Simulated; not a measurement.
System: Os, space group Fm-3m (No. 225).

Starting cell:
```
Os
1.0
     0.00000    1.94500    1.94500
     1.94500    0.00000    1.94500
     1.94500    1.94500    0.00000
Os
1
Direct
  0.00000 0.00000 0.00000
```

Calculation: periodic Kohn-Sham DFT of a crystal at fixed atoms, scaled to the stated factor times the given cell; pressure positive in compression. Level: PBE.

```
       setting             value
        method  all-electron PAW
    relativity            scalar
        k mesh          14×14×14
   occupations       Fermi–Dirac
smearing width           0.05 eV
       nucleus          Gaussian
```

V(given) is 14.72 Å³/atom.

Describe the result: the pressure against V/V(given). The V/V(given) takes the values 0.94, 0.96, 0.98, 0.99, 1.00, 1.01, 1.02, 1.04, 1.06.

The pressure falls from 15.4 GPa at V/V(given) 0.94 to −26.7 GPa at 1.06, and changes sign near 0.97. The volume at zero pressure from a fit of the pressures is 14.3 Å³/atom. The bulk modulus from that fit is 390 GPa.

| V/V(given) | pressure (GPa) |
| --- | --- |
| 0.94 | 15.4 |
| 0.96 | 6.1 |
| 0.98 | −2.1 |
| 0.99 | −5.9 |
| 1.00 | −9.4 |
| 1.01 | −12.7 |
| 1.02 | −15.9 |
| 1.04 | −21.6 |
| 1.06 | −26.7 |

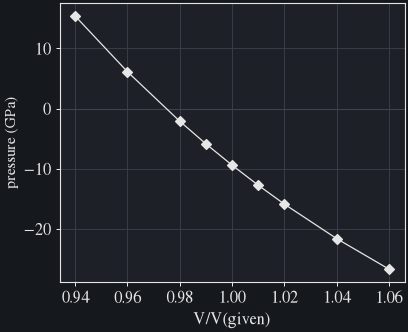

Keep in mind: no spin-orbit coupling on heavy atoms.

Timing: 9 timed runs behind this took 6.7 to 12 s of wall time each (median 6.8 s), on one thread of Arm Neoverse V1. Launch command: `dft run input.yaml --threads 1 --pin off --max-ram 3072MiB --backend cpu --events-out ev --progress --plain --runs-dir out`. The hosts were shared with other jobs. The program was a development build.
